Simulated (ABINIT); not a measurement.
# Bands of BAs along high-symmetry lines

BAs, cubic, space group F4̄3m (No. 216), with a = 4.777 Å. The bands below were computed with PBE in ABINIT (a plane-wave cutoff of 1197 eV). Dots are the computed points. Zero is the top of the valence band.

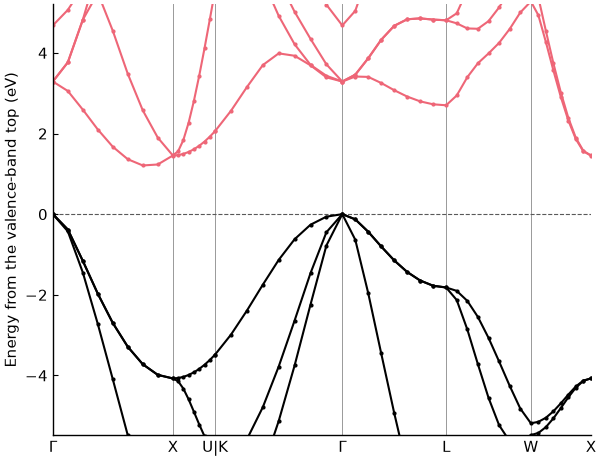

**Where on the path does the valence band peak?** At Γ.

**Where is the bottom of the conduction band?** Between X and Γ (about 25 % of the way from X).

**Is the gap on this path direct, and how large is it?** Indirect, 1.21 eV; the smallest vertical gap is 3.29 eV.

PBE as a rule gives too small a gap, so the measured one is probably larger. The run leaves out spin–orbit coupling, which splits some of these bands by up to a few tenths of an eV.

Wall times in the study that this comes from, which may hold more runs than are used here (ABINIT, PBE, BAs, 2 atoms, cutoff 44 Ha), all on 4 MPI ranks of Intel Xeon Platinum 8375C at 2.90GHz (Ice Lake), shared host:

| run | k-mesh | wall time |
| --- | --- | --- |
| SCF | 8×8×8 | 24 s |
| bands | – | 20 s |

Each time is that of one step. Some steps read the files of earlier runs, which need not all be listed here.
